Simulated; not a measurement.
# BeS: n-type power factor against doping

BeS (space group F4̄3m, No. 216), with a = 4.850 Å, at 600 K. The bands were computed in Quantum ESPRESSO with PBE on 20 × 20 × 20 k-points. The curves assume rigid bands and one relaxation time τ for all carriers.

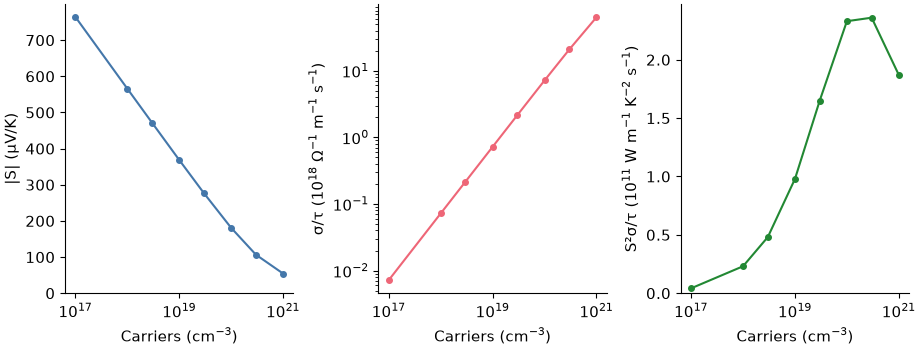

|S| falls with doping while the conductivity rises, so their combination S²σ has a best doping. Of the dopings shown, 3 × 10²⁰ cm⁻³ gives the largest S²σ/τ, 2.36 × 10¹¹ W m⁻¹ K⁻² s⁻¹, with |S| = 106 µV/K. To turn this into a power factor one needs τ, which these bands don't give: with τ = 10 fs it would be 24 µW cm⁻¹ K⁻². Whether the crystal can be doped that far is another question.

Wall times in the study that this comes from, which may hold more runs than are used here (Quantum ESPRESSO's pw.x, PBE, BeS, 2 atoms, cutoff 88 Ry), all on 4 MPI ranks of Intel Xeon Platinum 8488C (Sapphire Rapids), shared host:

| run | k-mesh | dense mesh | wall time |
| --- | --- | --- | --- |
| SCF | 8×8×8 | – | 3.6 s |
| states at fixed density | 20×20×20 | 20×20×20 | 19 s |
| bands at fixed density | – | – | 9.9 s |

Each time is that of one step. Some steps read the files of earlier runs, which need not all be listed here.

[This study's Quantum ESPRESSO runs used version 7.5.]
